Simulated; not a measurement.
# AlGaAs2: a test of stability by relaxation, part 2 of 4

The task, for AlGaAs2: disturb the structure and relax it again and break the symmetry and see whether a relaxation comes back.

DFT PBEsol, scalar-relativistic, plane waves, PAW. Earlier steps stand in the parts before.

### Step 5. Relaxing from there

Input file input.yaml:

```yaml
crystal:
  lattice:
    - [1.9919702138, 1.0682843995, 6.5820096889]
    - [-2.1002805282, 1.0321507892, 6.6215701112]
    - [-0.0854477817, -2.4336164062, 6.6607030444]
  atoms:
    - { symbol: Al, position: [1.0186293381, 0.9949425407, 0.9960828354] }
    - { symbol: Ga, position: [0.4877184809, 0.5029939091, 0.5071860017] }
    - { symbol: As, position: [0.1279961289, 0.1156286652, 0.1347075258] }
    - { symbol: As, position: [0.6156570521, 0.6364358851, 0.6120246372] }
basis:
  ecutwfc: 420
kpoints:
  mp_grid: { grid: [6, 6, 6] }
hamiltonian:
  xc: pbesol
scf:
  occupations: { method: gaussian, width: 0.05 }
output:
  forces: true
  stress: true
  eigenvalues: true
relax:
  adjacent_minimum: "off"
  f_tol: 0.01
  max_steps: 80
  cell: { stress_tol: 0.1 }
```

Launch:

```console
> dft run input.yaml --threads 1 --pin off --max-ram 2560MiB --backend cpu --events-out ev --progress --plain --runs-dir out
```

Log:

```text
Warning: RAYON_NUM_THREADS=1 ignored (pool sized by the plan → 1); use --threads N
basis.fft_grid_basis auto: the FFT boxes are laid along the combinations [[1, 0, -1], [0, 1, -1], [1, 0, 0]] of the cell's own vectors, 4.072, 4.009 and 6.959 Å long. The dense box has 30×27×48 points. Along the cell's own vectors, as sized, it would have 48×48×48, 2.84 times as many. basis.fft_grid_basis: typed keeps the cell's own vectors: state it where this run's energies or levels are differenced outside the engine with another run's, or held beside a run that keeps those vectors.
Engine: dft, x86_64-unknown-linux-gnu
Pseudopotentials: kind: paw
Pseudopotential: Al, paw, valence charge 3, recommended cutoff 420 eV (normal), Al.paw
Pseudopotential: Ga, paw, valence charge 13, recommended cutoff 420 eV (normal), Ga.paw
Pseudopotential: As, paw, valence charge 15, recommended cutoff 420 eV (normal), As.paw
Functional definition: PBEsol
  exchange = pbesol_x
  correlation = pbesol_c
Crystal: 4 atoms, lattice volume = 94.357 Å³
Basis set: ecut = 420 eV, 1845 PW (Γ), FFT grids on a1−a3, a2−a3, a1, exchange–correlation on 60×54×96 points (8 copies of the dense FFT grid, shifted against one another)
Bands: 28, of which v1, the nominal top of the filled ones, is band 23 counted from 1 (22 counted from 0)
Symmetry: 1 space group operations
Space group: P1 (ITA 1), of the structure as read, at distance tolerance 4.6e-5 Å
k-points: 112 of 216 (time reversal used)
Non-local potential: Al, projectors of the file, l = 0: 2, l = 1: 2, l = 2: 1
Non-local potential: Ga, projectors of the file, l = 0: 2, l = 1: 2, l = 2: 3, l = 3: 1
Non-local potential: As, projectors of the file, l = 0: 2, l = 1: 2, l = 2: 3, l = 3: 1
PAW form: soft (Blöchl's): semilocal exchange-correlation on the pseudo side does not see the compensation charge
PAW frozen core: Al, regenerated for the run's functional, and the local potential with it (the file was generated under x = pbe(κ = 0.804, μ = 0.2195149727645171), c = pbe(β = 0.06672455060314922))
PAW frozen core: Ga, regenerated for the run's functional, and the local potential with it (the file was generated under x = pbe(κ = 0.804, μ = 0.2195149727645171), c = pbe(β = 0.06672455060314922))
PAW frozen core: As, regenerated for the run's functional, and the local potential with it (the file was generated under x = pbe(κ = 0.804, μ = 0.2195149727645171), c = pbe(β = 0.06672455060314922))
PAW one-centre angular grid: Al, 110 points (default); XC on 64 Gauss nodes
PAW one-centre angular grid: Ga, 590 points (default); XC on 64 Gauss nodes
PAW one-centre angular grid: As, 590 points (default); XC on 64 Gauss nodes
Initial density: superposition of atomic densities (neutral atoms: chi_scale 0, normalization atom), corrected by the library's trained network
Initial wavefunctions: pseudopotential atomic-orbital guess
Functional: x = pbesol(κ = 0.804, μ = 0.12345679012345678), c = pbesol(β = 0.046)
SCF iter   1: F=—  HF=-13895.111376 eV  |F-HF|=—  |Δ(HF+E_count)|=         —  Δρ=2.72e-3  dr2=1.26e-2  ethr=1.77e-3  ⟨swp⟩=6.1  Hψ=13683  notcnv=0
preconditioner: auto → Resta (q_TF=auto, 2.420 Å⁻¹)  ε∞=3.5  [insulator: Δε(μ)=0.247 eV  Ē_g=12.364 eV  σ=0.050 eV  W_gap=1.00  n_scr=26 (ndim 8)  ℏωp=19.5 eV  f_vac=0.045  D(μ)=0.00/eV (n_scr^D=0)  ε∞_Penn≈3.5]
SCF iter   2: F=—  HF=-13895.106849 eV  |F-HF|=—  |Δ(HF+E_count)|=   4.53e-3  Δρ=1.49e-3  dr2=3.51e-3  ethr=2.74e-5  ⟨swp⟩=2.1  Hψ=6619  notcnv=0  defer=4
SCF iter   3: F=—  HF=-13895.106416 eV  |F-HF|=—  |Δ(HF+E_count)|=   4.33e-4  Δρ=5.28e-4  dr2=3.86e-4  ethr=7.63e-6  ⟨swp⟩=2.0  Hψ=4465  notcnv=0  defer=4
SCF iter   4: F=—  HF=-13895.106416 eV  |F-HF|=—  |Δ(HF+E_count)|=   2.38e-7  Δρ=2.22e-4  dr2=6.59e-5  ethr=8.39e-7  ⟨swp⟩=2.0  Hψ=4481  notcnv=0  defer=4
SCF iter   5: F=—  HF=-13895.106404 eV  |F-HF|=—  |Δ(HF+E_count)|=   1.23e-5  Δρ=1.02e-4  dr2=8.63e-6  ethr=1.43e-7  ⟨swp⟩=2.0  Hψ=4466  notcnv=0  defer=4
SCF iter   6: F=—  HF=-13895.106416 eV  |F-HF|=—  |Δ(HF+E_count)|=   1.17e-5  Δρ=1.66e-5  dr2=2.78e-7  ethr=1.88e-8  ⟨swp⟩=2.0  Hψ=4483  notcnv=0  defer=5
SCF iter   7: F=-13895.106416 eV  HF=-13895.106416 eV  |F-HF|=1.04e-8  |Δ(HF+E_count)|=   3.70e-7  Δρ=4.75e-6  dr2=2.61e-8  ethr=2.17e-10  ⟨swp⟩=8.2  Hψ=14758  notcnv=0
SCF 1 converged in 7 iterations: F = -13895.106416 eV  dr2 = 2.61e-8
relax step   1: F+E_penalty+E_count = -13895.10641615 eV  Δ(F+E_penalty+E_count) = +0.000e0 eV  max|allowed force component| = 9.773e-1 eV/Å  Δτ_max = 0.0000 Å  P = -2.029 GPa  Ω = 94.357 Å³  (7 SCF iters, dr2 threshold 1.00e-7 eV, accepted)
Crystal: 4 atoms, lattice volume = 90.641 Å³
Basis set: ecut = 420 eV, 1771 PW (Γ), FFT grids on a1−a3, a2−a3, a1, exchange–correlation on 60×54×96 points (8 copies of the dense FFT grid, shifted against one another)
Initial density: handed on by an earlier stage of this run
Initial wavefunctions: those handed on with the density
iter 1 solved again at ethr=9.45e-5 eV; its pass at ethr=3.10e-3 eV (dr2=4.35e-2 eV) is discarded
SCF iter   1: F=—  HF=-13895.268836 eV  |F-HF|=—  |Δ(HF+E_count)|=         —  Δρ=6.61e-3  dr2=4.40e-2  ethr=9.45e-5  ⟨swp⟩=1.2  Hψ=17165  notcnv=0
preconditioner: auto → Resta (q_TF=auto, 2.437 Å⁻¹)  ε∞=3.5  [insulator: Δε(μ)=0.781 eV  Ē_g=12.550 eV  σ=0.050 eV  W_gap=1.00  n_scr=28 (ndim 8)  ℏωp=19.9 eV  f_vac=0.020  D(μ)=0.00/eV (n_scr^D=0)  ε∞_Penn≈3.5]
SCF iter   2: F=—  HF=-13895.259280 eV  |F-HF|=—  |Δ(HF+E_count)|=   9.56e-3  Δρ=3.78e-3  dr2=1.58e-2  ethr=9.45e-5  ⟨swp⟩=2.1  Hψ=3682  notcnv=0
SCF iter   3: F=—  HF=-13895.254781 eV  |F-HF|=—  |Δ(HF+E_count)|=   4.50e-3  Δρ=4.50e-4  dr2=2.24e-4  ethr=3.44e-5  ⟨swp⟩=2.3  Hψ=4543  notcnv=0
SCF iter   4: F=—  HF=-13895.254822 eV  |F-HF|=—  |Δ(HF+E_count)|=   4.09e-5  Δρ=3.02e-4  dr2=5.91e-5  ethr=4.88e-7  ⟨swp⟩=2.0  Hψ=5728  notcnv=0
SCF iter   5: F=—  HF=-13895.254764 eV  |F-HF|=—  |Δ(HF+E_count)|=   5.86e-5  Δρ=9.50e-5  dr2=1.09e-5  ethr=1.28e-7  ⟨swp⟩=2.0  Hψ=5599  notcnv=0
SCF iter   6: F=—  HF=-13895.254768 eV  |F-HF|=—  |Δ(HF+E_count)|=   4.86e-6  Δρ=3.00e-5  dr2=1.10e-6  ethr=2.38e-8  ⟨swp⟩=2.1  Hψ=4666  notcnv=0
SCF iter   7: F=-13895.254769 eV  HF=-13895.254769 eV  |F-HF|=3.85e-8  |Δ(HF+E_count)|=   1.81e-7  Δρ=1.31e-5  dr2=1.53e-7  ethr=8.70e-10  ⟨swp⟩=7.1  Hψ=16973  notcnv=0
SCF 2 converged in 7 iterations: F = -13895.254769 eV  dr2 = 1.53e-7
relax step   2: F+E_penalty+E_count = -13895.25476863 eV  Δ(F+E_penalty+E_count) = -1.484e-1 eV  max|allowed force component| = 2.680e-1 eV/Å  Δτ_max = 0.1193 Å  P = +0.342 GPa  Ω = 90.641 Å³  energy of the carried Pulay correction = +6.633e-4 eV  (7 SCF iters, dr2 threshold 4.00e-7 eV, accepted)
Crystal: 4 atoms, lattice volume = 91.073 Å³
Basis set: ecut = 420 eV, 1779 PW (Γ), FFT grids on a1−a3, a2−a3, a1, exchange–correlation on 60×54×96 points (8 copies of the dense FFT grid, shifted against one another)
iter 1 solved again at ethr=9.71e-6 eV; its pass at ethr=3.10e-3 eV (dr2=4.47e-3 eV) is discarded
SCF iter   1: F=—  HF=-13895.272821 eV  |F-HF|=—  |Δ(HF+E_count)|=         —  Δρ=2.51e-3  dr2=4.61e-3  ethr=9.71e-6  ⟨swp⟩=2.0  Hψ=16371  notcnv=0
preconditioner: auto → Resta (q_TF=auto, 2.435 Å⁻¹)  ε∞=3.5  [insulator: Δε(μ)=0.822 eV  Ē_g=12.472 eV  σ=0.050 eV  W_gap=1.00  n_scr=28 (ndim 8)  ℏωp=19.8 eV  f_vac=0.028  D(μ)=0.00/eV (n_scr^D=0)  ε∞_Penn≈3.5]
SCF iter   2: F=—  HF=-13895.271791 eV  |F-HF|=—  |Δ(HF+E_count)|=   1.03e-3  Δρ=1.33e-3  dr2=1.50e-3  ethr=9.71e-6  ⟨swp⟩=1.2  Hψ=3154  notcnv=0
SCF iter   3: F=—  HF=-13895.271394 eV  |F-HF|=—  |Δ(HF+E_count)|=   3.97e-4  Δρ=2.19e-4  dr2=5.09e-5  ethr=3.26e-6  ⟨swp⟩=2.0  Hψ=4592  notcnv=0
SCF iter   4: F=—  HF=-13895.271377 eV  |F-HF|=—  |Δ(HF+E_count)|=   1.70e-5  Δρ=1.31e-4  dr2=1.35e-5  ethr=1.11e-7  ⟨swp⟩=2.0  Hψ=4592  notcnv=0
SCF iter   5: F=—  HF=-13895.271368 eV  |F-HF|=—  |Δ(HF+E_count)|=   8.80e-6  Δρ=3.51e-5  dr2=1.71e-6  ethr=2.93e-8  ⟨swp⟩=2.0  Hψ=4189  notcnv=0
SCF iter   6: F=-13895.271369 eV  HF=-13895.271369 eV  |F-HF|=6.29e-10  |Δ(HF+E_count)|=   4.50e-7  Δρ=9.92e-6  dr2=1.39e-7  ethr=8.70e-10  ⟨swp⟩=7.1  Hψ=15685  notcnv=0
SCF 3 converged in 6 iterations: F = -13895.271369 eV  dr2 = 1.39e-7
relax step   3: F+E_penalty+E_count = -13895.27136855 eV  Δ(F+E_penalty+E_count) = -1.660e-2 eV  max|allowed force component| = 3.257e-2 eV/Å  Δτ_max = 0.0293 Å  P = -0.022 GPa  Ω = 91.073 Å³  energy of the carried Pulay correction = +5.848e-4 eV  (6 SCF iters, dr2 threshold 4.00e-7 eV, accepted)
Crystal: 4 atoms, lattice volume = 91.092 Å³
iter 1 solved again at ethr=9.09e-7 eV; its pass at ethr=3.10e-3 eV (dr2=4.18e-4 eV) is discarded
SCF iter   1: F=—  HF=-13895.271939 eV  |F-HF|=—  |Δ(HF+E_count)|=         —  Δρ=1.10e-3  dr2=4.37e-4  ethr=9.09e-7  ⟨swp⟩=2.0  Hψ=16020  notcnv=0
preconditioner: auto → Resta (q_TF=auto, 2.435 Å⁻¹)  ε∞=3.5  [insulator: Δε(μ)=0.813 eV  Ē_g=12.491 eV  σ=0.050 eV  W_gap=1.00  n_scr=28 (ndim 8)  ℏωp=19.8 eV  f_vac=0.027  D(μ)=0.00/eV (n_scr^D=0)  ε∞_Penn≈3.5]
SCF iter   2: F=—  HF=-13895.271864 eV  |F-HF|=—  |Δ(HF+E_count)|=   7.43e-5  Δρ=5.66e-4  dr2=1.27e-4  ethr=9.09e-7  ⟨swp⟩=1.0  Hψ=3136  notcnv=0
SCF iter   3: F=—  HF=-13895.271847 eV  |F-HF|=—  |Δ(HF+E_count)|=   1.75e-5  Δρ=4.97e-5  dr2=1.94e-6  ethr=2.77e-7  ⟨swp⟩=2.6  Hψ=4532  notcnv=0
SCF iter   4: F=—  HF=-13895.271846 eV  |F-HF|=—  |Δ(HF+E_count)|=   9.34e-7  Δρ=2.95e-5  dr2=5.55e-7  ethr=4.21e-9  ⟨swp⟩=2.0  Hψ=5702  notcnv=0
SCF iter   5: F=-13895.271845 eV  HF=-13895.271845 eV  |F-HF|=2.30e-9  |Δ(HF+E_count)|=   6.16e-7  Δρ=5.69e-6  dr2=2.64e-8  ethr=1.44e-10  ⟨swp⟩=3.9  Hψ=14733  notcnv=0
SCF 4 converged in 5 iterations: F = -13895.271845 eV  dr2 = 2.64e-8
relax step   4: F+E_penalty+E_count = -13895.27184538 eV  Δ(F+E_penalty+E_count) = -4.768e-4 eV  max|allowed force component| = 4.173e-3 eV/Å  Δτ_max = 0.0115 Å  P = -0.035 GPa  Ω = 91.092 Å³  energy of the carried Pulay correction = +5.813e-4 eV  (5 SCF iters, dr2 threshold 6.63e-8 eV, accepted)
Basis set: ecut = 420 eV, 1779 PW (Γ), FFT grids on a1−a3, a2−a3, a1, exchange–correlation on 54×54×96 points (8 copies of the dense FFT grid, shifted against one another)
Initial wavefunctions: pseudopotential atomic-orbital guess (no wavefunctions were taken with the density)
iter 1 solved again at ethr=1.81e-7 eV; its pass at ethr=3.10e-3 eV (dr2=8.34e-5 eV) is discarded
SCF iter   1: F=—  HF=-13895.271333 eV  |F-HF|=—  |Δ(HF+E_count)|=         —  Δρ=9.23e-5  dr2=3.67e-7  ethr=1.81e-7  ⟨swp⟩=2.6  Hψ=20588  notcnv=0
SCF iter   2: F=—  HF=-13895.271355 eV  |F-HF|=—  |Δ(HF+E_count)|=   2.19e-5  Δρ=5.08e-5  dr2=2.87e-7  ethr=7.98e-10  ⟨swp⟩=2.0  Hψ=5711  notcnv=0
SCF iter   3: F=—  HF=-13895.271367 eV  |F-HF|=—  |Δ(HF+E_count)|=   1.19e-5  Δρ=1.49e-5  dr2=1.74e-8  ethr=6.24e-10  ⟨swp⟩=2.0  Hψ=4039  notcnv=0
SCF iter   4: F=—  HF=-13895.271368 eV  |F-HF|=—  |Δ(HF+E_count)|=   1.22e-6  Δρ=1.43e-6  dr2=1.31e-9  ethr=3.79e-11  ⟨swp⟩=2.0  Hψ=4592  notcnv=0
SCF iter   5: F=—  HF=-13895.271368 eV  |F-HF|=—  |Δ(HF+E_count)|=  3.13e-10  Δρ=7.24e-7  dr2=2.46e-10  ethr=2.84e-12  ⟨swp⟩=2.0  Hψ=5709  notcnv=0
SCF iter   6: F=-13895.271368 eV  HF=-13895.271368 eV  |F-HF|=1.49e-10  |Δ(HF+E_count)|=   1.26e-9  Δρ=1.97e-7  dr2=1.72e-11  ethr=1.00e-12  ⟨swp⟩=4.0  Hψ=10328  notcnv=0
SCF 5 converged in 6 iterations: F = -13895.271368 eV  dr2 = 1.72e-11
relax step   5: F+E_penalty+E_count = -13895.27136776 eV  Δ(F+E_penalty+E_count) = +4.776e-4 eV  max|allowed force component| = 4.167e-3 eV/Å  Δτ_max = 0.0000 Å  P = -0.040 GPa  Ω = 91.092 Å³  stress off target by 6.66e-2 GPa  SCF on the basis re-selected at this cell (its energy is not comparable with the rows above)  (6 SCF iters)
basis re-selected at this cell: Δ(F+E_penalty+E_count) = +4.776e-4 eV, ΔP = -0.004 GPa vs the last step (what re-selecting the basis moved, of the pressure what is left beyond the Pulay correction that the steps carried, after the strain that the cell walked since its last selection, with what the two solves' SCF thresholds leave and, on support functions, any second-order correction that the steps lacked; it is no measure of the basis error at this ecutwfc). The dense FFT grid was sized anew with the basis: this SCF ran on 27×27×48 points, the steps before it on 30×27×48, so part of this shift can come from that change (see relax.cell in the input reference). This SCF's stress stands 6.66e-2 GPa from its target on what of the cell is left free (relax.cell.stress_tol is 1.00e-1 GPa) and its largest allowed force component is 4.17e-3 eV/Å (relax.f_tol is 1.00e-2 eV/Å): within both
SCF converged after 6 iterations
Free energy (F): -13895.271368 eV
Harris-Foulkes:  -13895.271368 eV  (|F-HF|=1.49e-10)
Internal energy: -13895.271368 eV  (E = F + TS)
E sigma→0 (E₀):  -13895.271368 eV
Fermi energy:    7.499496 eV
--- Per-component energies (eV) ---
  E_band       = -594.531269
  E_kinetic    = 345.861770
  E_local      = -6401.195733  (includes V_loc(G=0)·N_el)
  E_nonlocal   = -899.731045
  E_hartree    = 3280.248903
  E_xc         = -265.048454
  E_vxc        = -245.545568  (∫ρ·V_xc dr)
  E_paw        = -5991.267626  (= ΣΔE_a)
  E_vpaw       = 45.581579  (= ΣTr[D̂ρ^β])
  E_aug_tail   = -0.000129  (compensation charges beyond the density's cutoff)
  E_ewald      = -3966.954028
  E_core_change = 2.814974  (= ΣΔE_core)
  E_smearing   = -0.000000  (= −TS)
  E_closure    = 0.000000  (closes the sum)
  Σ components = -13895.271368   (vs F -13895.271368, Δ=0.00e0)
--- Forces (eV/Å), atoms counted from 1 ---
  atom   1  Al    -0.00102941    -0.00102532     0.00038569
  atom   2  Ga     0.00123866     0.00175573    -0.00153929
  atom   3  As     0.00055822     0.00089054     0.00416701
  atom   4  As    -0.00076746    -0.00162102    -0.00301339
  max |Σ_I F_I| component: 6.36e-8 eV/Å
--- Stress (GPa, compression-positive) ---
       -0.030375       0.004159       0.009228
        0.004159      -0.025031       0.006733
        0.009228       0.006742      -0.063463
  P = ⅓ Tr σ = -0.0396 GPa (-0.396 kbar)
--- Band table (eV; the first three rows and the last of 112) ---
  k-point 0: bands = ["-27.7747", "-27.7747", "-27.7542", "-27.7519", "-27.7518", "-27.6300", "-27.6171", "-27.6170", "-27.5984", "-27.5983", "-7.5304", "-7.4783", "-7.4782", "-7.4142", "-7.4141", "-5.2075", "-3.5979", "0.9833", "6.0850", "6.0878", "7.0757", "7.0913", "7.0922", "7.9051", "8.9355", "11.0573", "11.0593", "11.0664"]
  k-point 1: bands = ["-27.7747", "-27.7744", "-27.7540", "-27.7520", "-27.7518", "-27.6298", "-27.6172", "-27.6171", "-27.5983", "-27.5980", "-7.5321", "-7.4849", "-7.4716", "-7.4176", "-7.4135", "-4.9355", "-3.4355", "1.1709", "4.4949", "5.0132", "5.7807", "6.5196", "6.6170", "9.4301", "10.0499", "10.6860", "11.6364", "11.9119"]
  k-point 2: bands = ["-27.7748", "-27.7737", "-27.7536", "-27.7522", "-27.7518", "-27.6294", "-27.6174", "-27.6171", "-27.5983", "-27.5973", "-7.5470", "-7.4854", "-7.4602", "-7.4239", "-7.4100", "-4.2020", "-3.1343", "1.2547", "2.8762", "3.3357", "5.3351", "5.4485", "5.6960", "9.3807", "9.8389", "11.1598", "12.5893", "13.1519"]
  k-point 111: bands = ["-27.7747", "-27.7747", "-27.7542", "-27.7519", "-27.7518", "-27.6299", "-27.6171", "-27.6171", "-27.5984", "-27.5983", "-7.5318", "-7.4783", "-7.4783", "-7.4142", "-7.4141", "-4.7237", "-4.3988", "3.0117", "3.6410", "6.3632", "6.3643", "6.6425", "6.6462", "8.6528", "9.3835", "11.7096", "11.7155", "11.8658"]
--- Relaxed structure (4 steps of the walk, 4 accepted, 1 SCFs on fresh bases) ---
  F+E_penalty+E_count = -13895.27136776 eV   max|allowed force component| = 4.167e-3 eV/Å   (the final SCF, on the basis selected at the relaxed cell)
  cell:  # Å, volume = 91.0924 Å³
    - [2.0039834653464657, 1.1568283448498036, 6.539892733426112]
    - [-2.0063039044779734, 1.1571899081771857, 6.540516319217531]
    - [-0.000858337915997362, -2.316021074360018, 6.5405023784047875]
  atoms:
    - { symbol: Al, position: [1.0002179349400702, 0.9996727364842626, 0.999260755773547] }
    - { symbol: Ga, position: [0.4996283506248077, 0.5001713632469234, 0.5005744209172978] }
    - { symbol: As, position: [0.12451247330333615, 0.125026360439647, 0.12542352259205575] }
    - { symbol: As, position: [0.6256422411317859, 0.6251305399291669, 0.6247423008170998] }
```

Wall time 2.6 min (1 thread of Oxide Virtual Turin-like (Zen 5), shared host); peak memory 0.57 GiB.

Relaxation path:

```
step  E - E(step 1) (eV/cell)  largest force component (eV/Å)  pressure (GPa)  volume (Å³)
   1                   0.0000                          0.9773           -2.03        94.36
   2                  -0.1484                          0.2680            0.34        90.64
   3                  -0.1650                          0.0326           -0.02        91.07
   4                  -0.1654                          0.0042           -0.04        91.09
   5                  -0.1650                          0.0042           -0.04        91.09
```

Step 1 is the start. Step 5 repeats the geometry before it on a plane-wave basis chosen anew for that cell, so its energy need not be comparable with the rows above.

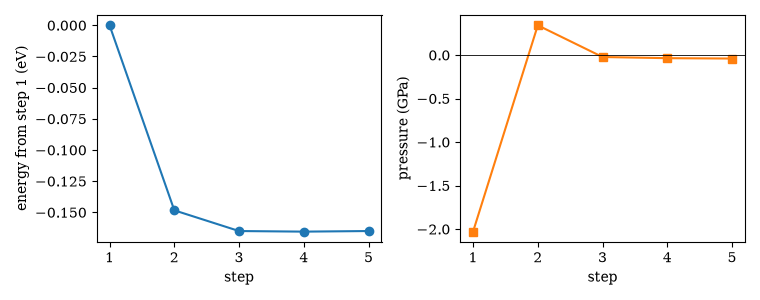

Energy and pressure along the relaxation.

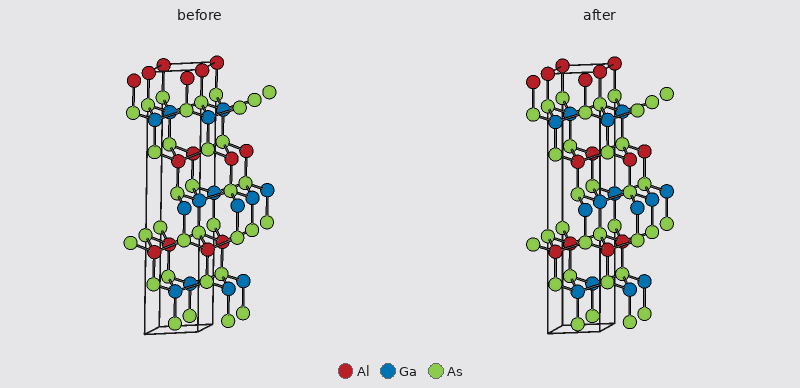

Before and after, at one scale.

|  | before | after | change |
| --- | --- | --- | --- |
| a (Å) | 6.959 | 6.937 | -0.3 % |
| b (Å) | 7.023 | 6.938 | -1.2 % |
| c (Å) | 7.092 | 6.938 | -2.2 % |
| α (°) | 33.00 | 33.60 | +1.8 % |
| β (°) | 33.68 | 33.60 | -0.2 % |
| γ (°) | 34.04 | 33.60 | -1.3 % |
| volume (Å³/atom) | 23.59 | 22.77 | -3.5 % |
| shortest distance (Å) | 2.418 | 2.452 | +1.4 % |
| space group (0.01 Å) | P1 | R3m | changed |

### Step 6. The disturbance

All atoms moved at random, sigma 0.25 Å a component. Displacements in the unstrained cell, with the mean shift removed:

```
atom  ux (Å)  uy (Å)  uz (Å)
 Al1   0.050   0.551  -0.406
 Ga2  -0.147  -0.053  -0.041
 As3   0.053  -0.262   0.252
 As4   0.044  -0.236   0.194
```

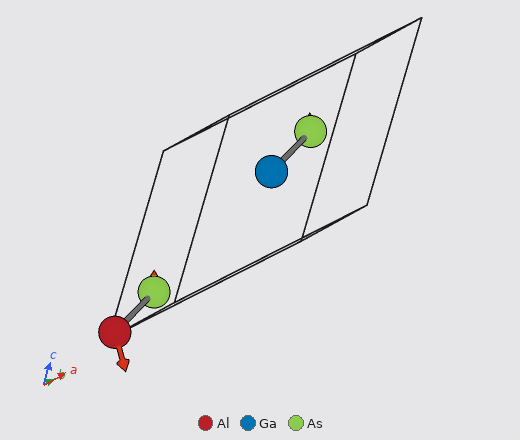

The displacements as arrows, enlarged. Each atom of the cell is drawn once.

[end of part 2 of 4]
